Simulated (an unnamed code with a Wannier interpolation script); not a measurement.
# Density of states of SiO₂: LDA and G₀W₀

SiO₂ (space group P3₂21, No. 154), a = 4.916 Å and c = 5.408 Å. LDA levels and G₀W₀ quasiparticle levels, both computed with an electronic-structure code and interpolated to a dense mesh through Wannier functions; each level is drawn as a Gaussian (σ = 0.21 eV), and only the bands next to the gap are shown, the empty ones as far up as the interpolation can be trusted.

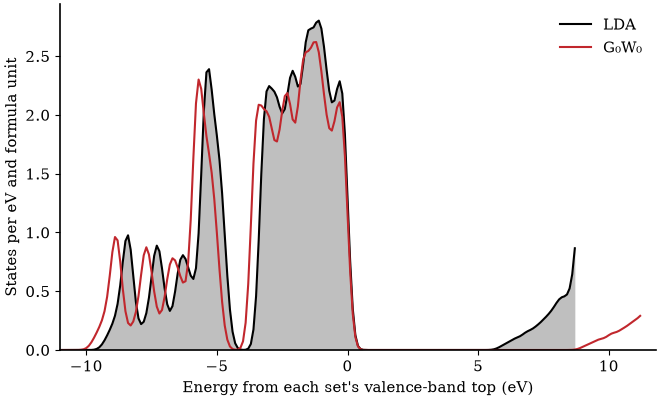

The quasiparticle correction widens the gap from 5.75 to 8.88 eV. With larger bases and denser meshes the G₀W₀ gap would still shift a little. It also depends on the LDA levels that it starts from.

Measured cost of this study's runs, whether or not they are used above (LDA, SiO2, 9 atoms, k-mesh 6×6×4, cutoff 420 eV), all on 1 × NVIDIA H100 80GB HBM3 (shared by up to 6 runs) with 3 threads of AMD EPYC 7R13 (Zen 3), shared host:

| run | empty bands | screening cutoff | frequencies | wall time |
| --- | --- | --- | --- | --- |
| SCF and Wannier overlaps | – | – | – | 71 s |
| G0W0 | 520 | 160 eV | contour deformation | 4.5 min |
